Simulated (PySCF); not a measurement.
# Run report: C$_{2}$H$_{8}$OSi$_{2}$, energy and gradient calculation

C$_{2}$H$_{8}$OSi$_{2}$, SMILES C=C[SiH2]O[SiH3], computed with PBE/def2-TZVP, RKS (PySCF 2.14.0).

The geometry comes from this level: PBE0-D4/def2-TZVP. Figures and captions count atoms from 1; the log counts them from 0 in places.

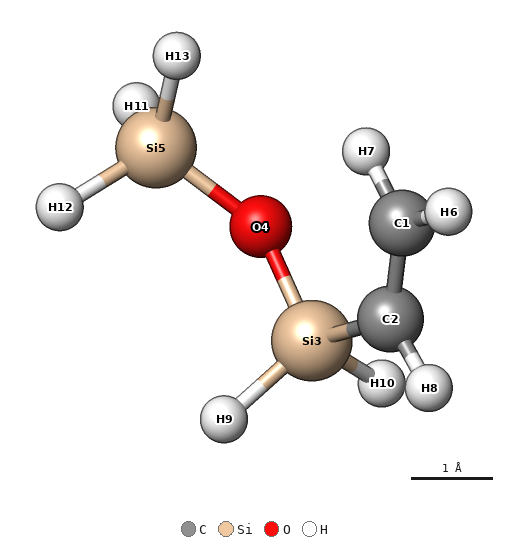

The input geometry (ball-and-stick view, seen at a tilt; atoms are numbered from 1 in the order of the input).

### Input file (calc.py)
```python
# C=C[SiH2]O[SiH3]
from pyscf import gto, dft

system = gto.M(
    atom=[
    ('C', (0.341300, 1.849600, -1.000900)),
    ('C', (-0.128000, 0.804400, -1.676300)),
    ('Si', (-0.734600, -0.742100, -0.855000)),
    ('O', (-0.577400, -0.604100, 0.767400)),
    ('Si', (0.364600, -0.912100, 2.065100)),
    ('H', (0.696200, 2.748600, -1.496900)),
    ('H', (0.387700, 1.851700, 0.084400)),
    ('H', (-0.154600, 0.861300, -2.764200)),
    ('H', (0.046300, -1.915400, -1.337300)),
    ('H', (-2.169000, -0.971600, -1.166800)),
    ('H', (-0.483700, -1.432600, 3.165400)),
    ('H', (1.406900, -1.915900, 1.722700)),
    ('H', (1.024800, 0.343700, 2.507300)),
],
    max_memory=1860,
    verbose=4,
    basis='def2-tzvp',
    spin=0,
)

mf = dft.RKS(system, xc='pbe')
mf.conv_tol = 1e-10
mf.grids.level = 5
mf.kernel()
if not mf.converged:
    mf = mf.newton().run(mf.mo_coeff, mf.mo_occ)

e_final = mf.e_tot
print('E = %.10f Eh' % e_final)
grad = mf.nuc_grad_method().kernel()
dip = mf.dip_moment()
pop, q = mf.mulliken_pop()
```

Launch command:
```bash
OMP_NUM_THREADS=1 python calc.py
```

### Output
```
PySCF version 2.14.0

[INPUT] num. atoms = 13
[INPUT] num. electrons = 56
[INPUT] charge = 0
[INPUT] spin (= nelec alpha-beta = 2S) = 0
[INPUT] symmetry False subgroup None
[INPUT] Mole.unit = angstrom
[INPUT] Symbol           X                Y                Z      unit          X                Y                Z       unit  Magmom
[INPUT]  1 C      0.341300000000   1.849600000000  -1.000900000000 AA    0.644963526314   3.495237439996  -1.891426878077 Bohr   0.0
[INPUT]  2 C     -0.128000000000   0.804400000000  -1.676300000000 AA   -0.241884943944   1.520095694600  -3.167747902608 Bohr   0.0
[INPUT]  3 Si    -0.734600000000  -0.742100000000  -0.855000000000 AA   -1.388192811105  -1.402365757040  -1.615715836503 Bohr   0.0
[INPUT]  4 O     -0.577400000000  -0.604100000000   0.767400000000 AA   -1.091127864324  -1.141583551850   1.450175827991 Bohr   0.0
[INPUT]  5 Si     0.364600000000  -0.912100000000   2.065100000000 AA    0.688994145016  -1.723619198216   3.902473419839 Bohr   0.0
[INPUT]  6 H      0.696200000000   2.748600000000  -1.496900000000 AA    1.315627327922   5.194101225980  -2.828731035861 Bohr   0.0
[INPUT]  7 H      0.387700000000   1.851700000000   0.084400000000 AA    0.732646818494   3.499205864857   0.159492884913 Bohr   0.0
[INPUT]  8 H     -0.154600000000   0.861300000000  -2.764200000000 AA   -0.292151658858   1.627621111088  -5.223580953523 Bohr   0.0
[INPUT]  9 H      0.046300000000  -1.915400000000  -1.337300000000 AA    0.087494319567  -3.619581418992  -2.527130746381 Bohr   0.0
[INPUT] 10 H     -2.169000000000  -0.971600000000  -1.166800000000 AA   -4.098815964182  -1.836057902627  -2.204932442143 Bohr   0.0
[INPUT] 11 H     -0.483700000000  -1.432600000000   3.165400000000 AA   -0.914060526452  -2.707221646052   5.981739074698 Bohr   0.0
[INPUT] 12 H      1.406900000000  -1.915900000000   1.722700000000 AA    2.658655684651  -3.620526282054   3.255431194788 Bohr   0.0
[INPUT] 13 H      1.024800000000   0.343700000000   2.507300000000 AA    1.936591332454   0.649498869013   4.738110312122 Bohr   0.0

nuclear repulsion = 282.632758203417
number of shells = 91
number of NR pGTOs = 328
number of NR cGTOs = 215
basis = def2-tzvp
ecp = {}

******** <class 'pyscf.dft.rks.RKS'> ********
method = RKS
initial guess = minao
damping factor = 0
level_shift factor = 0
DIIS = <class 'pyscf.scf.diis.CDIIS'>
diis_start_cycle = 1
diis_space = 8
diis_damp = 0
SCF conv_tol = 1e-10
SCF conv_tol_grad = None
SCF max_cycles = 50
direct_scf = True
direct_scf_tol = 1e-13
XC library pyscf.dft.libxc version 7.0.0
    S. Lehtola, C. Steigemann, M. J.T. Oliveira, and M. A.L. Marques.,  SoftwareX 7, 1–5 (2018)
XC functionals = pbe
    J. P. Perdew, K. Burke, and M. Ernzerhof.,  Phys. Rev. Lett. 77, 3865 (1996)
    J. P. Perdew, K. Burke, and M. Ernzerhof.,  Phys. Rev. Lett. 78, 1396 (1997)
    J. P. Perdew, K. Burke, and M. Ernzerhof.,  Phys. Rev. Lett. 77, 3865 (1996)
    J. P. Perdew, K. Burke, and M. Ernzerhof.,  Phys. Rev. Lett. 78, 1396 (1997)
radial grids:
    Treutler-Ahlrichs [JCP 102, 346 (1995); DOI:10.1063/1.469408] (M4) radial grids

becke partition: Becke, JCP 88, 2547 (1988); DOI:10.1063/1.454033
pruning grids: <function nwchem_prune>
grids dens level: 5
symmetrized grids: False
atomic radii adjust function: <function treutler_atomic_radii_adjust>
small_rho_cutoff = 0
Set gradient conv threshold to 1e-05
Initial guess from minao.
tot grids = 404360
init E= -734.999137062611
  HOMO = -0.321665868566273  LUMO = -0.118359981797298  gap/eV = 5.53223
cycle= 1 E= -734.688995211524  delta_E= 0.31  |g|= 0.971  |ddm|= 2.71
  HOMO = -0.103432628568249  LUMO = -0.0018428243153501  gap/eV = 2.76440
cycle= 2 E= -733.858586985496  delta_E= 0.83  |g|=  2.2  |ddm|= 2.24
  HOMO = -0.236741877055074  LUMO = -0.0421090866576532  gap/eV = 5.29623
cycle= 3 E= -734.846567807856  delta_E= -0.988  |g|= 0.269  |ddm|= 1.91
  HOMO = -0.261114397513219  LUMO = -0.0689263075949915  gap/eV = 5.22970
cycle= 4 E= -734.859723159638  delta_E= -0.0132  |g|= 0.133  |ddm|= 0.27
  HOMO = -0.250897778671364  LUMO = -0.0535715646860436  gap/eV = 5.36952
cycle= 5 E= -734.863844196574  delta_E= -0.00412  |g|= 0.0403  |ddm|= 0.115
  HOMO = -0.252077893497847  LUMO = -0.0548256333128597  gap/eV = 5.36751
cycle= 6 E= -734.864137646345  delta_E= -0.000293  |g|= 0.0239  |ddm|= 0.0375
  HOMO = -0.252729975208896  LUMO = -0.0556861441765392  gap/eV = 5.36184
cycle= 7 E= -734.864295087176  delta_E= -0.000157  |g|= 0.00353  |ddm|= 0.0163
  HOMO = -0.252470825037134  LUMO = -0.0554063268839051  gap/eV = 5.36240
cycle= 8 E= -734.864298254256  delta_E= -3.17e-06  |g|= 0.000712  |ddm|= 0.00339
  HOMO = -0.252501841492769  LUMO = -0.0554268741151611  gap/eV = 5.36268
cycle= 9 E= -734.864298403789  delta_E= -1.5e-07  |g|= 0.000117  |ddm|= 0.00085
  HOMO = -0.252503810731303  LUMO = -0.0554292531557177  gap/eV = 5.36267
cycle= 10 E= -734.864298407652  delta_E= -3.86e-09  |g|= 4.21e-05  |ddm|= 0.000162
  HOMO = -0.252505925654923  LUMO = -0.0554315026261721  gap/eV = 5.36267
cycle= 11 E= -734.864298408165  delta_E= -5.13e-10  |g|= 1.19e-05  |ddm|= 5.22e-05
  HOMO = -0.252504904185324  LUMO = -0.0554305287434439  gap/eV = 5.36267
cycle= 12 E= -734.864298408199  delta_E= -3.41e-11  |g|= 1.47e-06  |ddm|= 1.18e-05
  HOMO = -0.252504750111669  LUMO = -0.0554303938397629  gap/eV = 5.36267
```

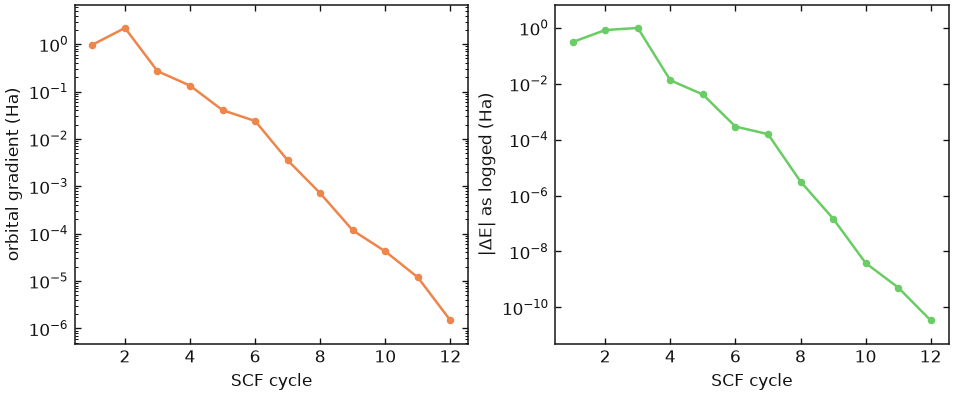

Convergence of the self-consistent field: orbital gradient and size of the energy change against the SCF cycle. The residual comes down, with one marked jump up, by a factor of about 2.5, at step 2.

```
Extra cycle  E= -734.864298408198  delta_E= 6.82e-13  |g|= 2.97e-06  |ddm|= 3.06e-06
converged SCF energy = -734.864298408198
E = -734.8642984082 Eh

******** <class 'pyscf.grad.rks.Gradients'> for <class 'pyscf.dft.rks.RKS'> ********
unit = Eh/Bohr
grid_response = False
--------------- RKS gradients ---------------
         x                y                z
0 C    -0.0023661655    -0.0055281141    -0.0027533811
1 C     0.0028158265     0.0061024172     0.0026666837
2 Si     0.0005802180     0.0008899493     0.0070390052
3 O     0.0053468355    -0.0025121873    -0.0023037936
4 Si    -0.0040774027     0.0014951589    -0.0055693288
5 H    -0.0017176232    -0.0043005631     0.0020117377
6 H    -0.0004061035    -0.0004087502    -0.0049297573
7 H     0.0002651500     0.0000547101     0.0051420192
8 H    -0.0016833828     0.0028215052     0.0012963176
9 H     0.0033796500     0.0006227896     0.0007084642
10 H     0.0019036757     0.0011801017    -0.0026056737
11 H    -0.0025025530     0.0023441978     0.0005127146
12 H    -0.0015379263    -0.0027678835    -0.0012115914
----------------------------------------------
Dipole moment(X, Y, Z, Debye):  0.42004,  0.48777, -0.38784
 ** Mulliken pop  **
pop of  0 C 1s            0.85489
pop of  0 C 2s            1.11490
pop of  0 C 3s            0.54533
pop of  0 C 4s            0.62186
pop of  0 C 5s            0.11177
pop of  0 C 2px           0.36271
pop of  0 C 2py           0.47271
pop of  0 C 2pz           0.48169
pop of  0 C 3px           0.39561
pop of  0 C 3py           0.38885
pop of  0 C 3pz           0.39868
pop of  0 C 4px           0.20017
pop of  0 C 4py           0.12410
pop of  0 C 4pz           0.12099
pop of  0 C 3dxy          0.00228
pop of  0 C 3dyz          0.00418
pop of  0 C 3dz^2         0.00494
pop of  0 C 3dxz          0.00120
pop of  0 C 3dx2-y2       0.00232
pop of  0 C 4dxy          0.00614
pop of  0 C 4dyz          0.00202
pop of  0 C 4dz^2         0.01776
pop of  0 C 4dxz          0.00183
pop of  0 C 4dx2-y2       0.00663
pop of  0 C 4f-3          0.00110
pop of  0 C 4f-2          0.00038
pop of  0 C 4f-1          0.00094
pop of  0 C 4f+0          0.00071
pop of  0 C 4f+1          0.00025
pop of  0 C 4f+2          0.00047
pop of  0 C 4f+3          0.00057
pop of  1 C 1s            0.85488
pop of  1 C 2s            1.11488
pop of  1 C 3s            0.53409
pop of  1 C 4s            0.64794
pop of  1 C 5s            0.07540
pop of  1 C 2px           0.36779
pop of  1 C 2py           0.47729
pop of  1 C 2pz           0.46985
pop of  1 C 3px           0.41281
pop of  1 C 3py           0.42011
pop of  1 C 3pz           0.39585
pop of  1 C 4px           0.18185
pop of  1 C 4py           0.10237
pop of  1 C 4pz           0.08062
pop of  1 C 3dxy          0.00190
pop of  1 C 3dyz          0.00313
pop of  1 C 3dz^2         0.00440
pop of  1 C 3dxz          0.00108
pop of  1 C 3dx2-y2       0.00189
pop of  1 C 4dxy          0.00747
pop of  1 C 4dyz          0.00444
pop of  1 C 4dz^2         0.01507
pop of  1 C 4dxz          0.00266
pop of  1 C 4dx2-y2       0.00798
pop of  1 C 4f-3          0.00123
pop of  1 C 4f-2          0.00029
pop of  1 C 4f-1          0.00100
pop of  1 C 4f+0          0.00062
pop of  1 C 4f+1          0.00027
pop of  1 C 4f+2          0.00039
pop of  1 C 4f+3          0.00055
pop of  2 Si 1s           2.00508
pop of  2 Si 2s           0.56775
pop of  2 Si 3s           1.39389
pop of  2 Si 4s           0.89770
pop of  2 Si 5s           0.33549
pop of  2 Si 2px          1.37893
pop of  2 Si 2py          1.37925
pop of  2 Si 2pz          1.37356
pop of  2 Si 3px          0.55709
pop of  2 Si 3py          0.55597
pop of  2 Si 3pz          0.55869
pop of  2 Si 4px          0.21642
pop of  2 Si 4py          0.21821
pop of  2 Si 4pz          0.19468
pop of  2 Si 5px          0.49371
pop of  2 Si 5py          0.47345
pop of  2 Si 5pz          0.29543
pop of  2 Si 6px          0.12470
pop of  2 Si 6py          0.09898
pop of  2 Si 6pz          0.03476
pop of  2 Si 3dxy         0.02758
pop of  2 Si 3dyz         0.05377
pop of  2 Si 3dz^2        0.05917
pop of  2 Si 3dxz         0.03942
pop of  2 Si 3dx2-y2      0.03378
pop of  2 Si 4dxy         0.03449
pop of  2 Si 4dyz         0.07157
pop of  2 Si 4dz^2        0.04050
pop of  2 Si 4dxz         0.05639
pop of  2 Si 4dx2-y2      0.03997
pop of  2 Si 4f-3         0.00300
pop of  2 Si 4f-2         0.00455
pop of  2 Si 4f-1         0.01793
pop of  2 Si 4f+0         0.01042
pop of  2 Si 4f+1         0.01642
pop of  2 Si 4f+2         0.00333
pop of  2 Si 4f+3         0.00452
pop of  3 O 1s            0.79182
pop of  3 O 2s            1.17786
pop of  3 O 3s            0.56857
pop of  3 O 4s            0.92012
pop of  3 O 5s            0.22837
pop of  3 O 2px           0.66034
pop of  3 O 2py           0.67470
pop of  3 O 2pz           0.60134
pop of  3 O 3px           0.67452
pop of  3 O 3py           0.68841
pop of  3 O 3pz           0.61674
pop of  3 O 4px           0.28050
pop of  3 O 4py           0.32213
pop of  3 O 4pz           0.07516
pop of  3 O 3dxy          0.00007
pop of  3 O 3dyz          0.00009
pop of  3 O 3dz^2         0.00018
pop of  3 O 3dxz          0.00017
pop of  3 O 3dx2-y2       0.00008
pop of  3 O 4dxy          0.00133
pop of  3 O 4dyz          0.00274
pop of  3 O 4dz^2         0.00338
pop of  3 O 4dxz          0.00334
pop of  3 O 4dx2-y2       0.00147
pop of  3 O 4f-3          0.00002
pop of  3 O 4f-2          0.00011
pop of  3 O 4f-1          0.00026
pop of  3 O 4f+0          0.00038
pop of  3 O 4f+1          0.00032
pop of  3 O 4f+2          0.00010
pop of  3 O 4f+3          0.00002
pop of  4 Si 1s           2.00499
pop of  4 Si 2s           0.56733
pop of  4 Si 3s           1.39551
pop of  4 Si 4s           0.91243
pop of  4 Si 5s           0.37108
pop of  4 Si 2px          1.37702
pop of  4 Si 2py          1.37858
pop of  4 Si 2pz          1.37583
pop of  4 Si 3px          0.55801
pop of  4 Si 3py          0.55762
pop of  4 Si 3pz          0.55838
pop of  4 Si 4px          0.20801
pop of  4 Si 4py          0.21410
pop of  4 Si 4pz          0.20217
pop of  4 Si 5px          0.43493
pop of  4 Si 5py          0.49303
pop of  4 Si 5pz          0.38606
pop of  4 Si 6px          0.10720
pop of  4 Si 6py          0.13579
pop of  4 Si 6pz          0.08017
pop of  4 Si 3dxy         0.04809
pop of  4 Si 3dyz         0.03447
pop of  4 Si 3dz^2        0.04338
pop of  4 Si 3dxz         0.05267
pop of  4 Si 3dx2-y2      0.01312
pop of  4 Si 4dxy         0.05510
pop of  4 Si 4dyz         0.04520
pop of  4 Si 4dz^2        0.04804
pop of  4 Si 4dxz         0.04032
pop of  4 Si 4dx2-y2      0.01285
pop of  4 Si 4f-3         0.00185
pop of  4 Si 4f-2         0.00869
pop of  4 Si 4f-1         0.00595
pop of  4 Si 4f+0         0.01150
pop of  4 Si 4f+1         0.00698
pop of  4 Si 4f+2         0.00843
pop of  4 Si 4f+3         0.00466
pop of  5 H 1s            0.27532
pop of  5 H 2s            0.47554
pop of  5 H 3s            0.10793
pop of  5 H 2px           0.00558
pop of  5 H 2py           0.01009
pop of  5 H 2pz           0.00569
pop of  6 H 1s            0.27525
pop of  6 H 2s            0.47370
pop of  6 H 3s            0.10123
pop of  6 H 2px           0.00469
pop of  6 H 2py           0.00409
pop of  6 H 2pz           0.01298
pop of  7 H 1s            0.27279
pop of  7 H 2s            0.47841
pop of  7 H 3s            0.11796
pop of  7 H 2px           0.00491
pop of  7 H 2py           0.00493
pop of  7 H 2pz           0.01274
pop of  8 H 1s            0.25025
pop of  8 H 2s            0.52814
pop of  8 H 3s            0.26157
pop of  8 H 2px           0.00241
pop of  8 H 2py           0.00437
pop of  8 H 2pz           0.00127
pop of  9 H 1s            0.25038
pop of  9 H 2s            0.53095
pop of  9 H 3s            0.24902
pop of  9 H 2px           0.00608
pop of  9 H 2py           0.00118
pop of  9 H 2pz           0.00081
pop of  10 H 1s           0.25016
pop of  10 H 2s           0.53400
pop of  10 H 3s           0.23915
pop of  10 H 2px          0.00255
pop of  10 H 2py          0.00165
pop of  10 H 2pz          0.00390
pop of  11 H 1s           0.24989
pop of  11 H 2s           0.53186
pop of  11 H 3s           0.24705
pop of  11 H 2px          0.00367
pop of  11 H 2py          0.00350
pop of  11 H 2pz          0.00095
pop of  12 H 1s           0.25021
pop of  12 H 2s           0.53421
pop of  12 H 3s           0.24616
pop of  12 H 2px          0.00199
pop of  12 H 2py          0.00478
pop of  12 H 2pz          0.00130
 ** Mulliken atomic charges  **
charge of    0C =     -0.24798
charge of    1C =     -0.19009
charge of    2Si =      0.32946
charge of    3O =     -0.29464
charge of    4Si =      0.24049
charge of    5H =      0.11986
charge of    6H =      0.12806
charge of    7H =      0.10825
charge of    8H =     -0.04802
charge of    9H =     -0.03841
charge of   10H =     -0.03140
charge of   11H =     -0.03691
charge of   12H =     -0.03865
```

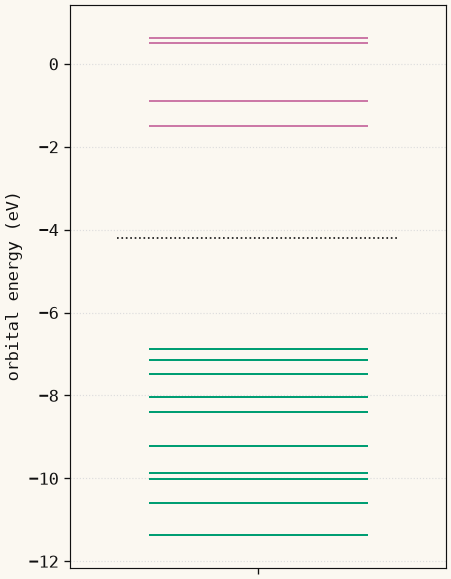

Orbital energies near the frontier; the dotted line parts filled from empty levels, and levels within 0.02 eV of each other stand side by side. Highest filled −6.87 eV, lowest empty −1.51 eV, 5.36 eV apart.

### Key numbers

```json
{"quantity": "outcome", "value": "converged"}
{"quantity": "total energy", "value": "−734.864298 hartree"}
{"quantity": "basis functions", "value": "215"}
{"quantity": "largest force", "value": "0.372 eV/Å"}
{"quantity": "HOMO", "value": "−6.87 eV"}
{"quantity": "LUMO", "value": "−1.51 eV"}
{"quantity": "dipole moment", "value": "0.75 D"}
{"quantity": "hardware", "value": "1 thread of Intel Xeon @ 2.70GHz, 189 GiB of memory available, shared host"}
{"quantity": "wall time", "value": "6.4 min"}
{"quantity": "peak memory", "value": "1.8 GiB"}
```
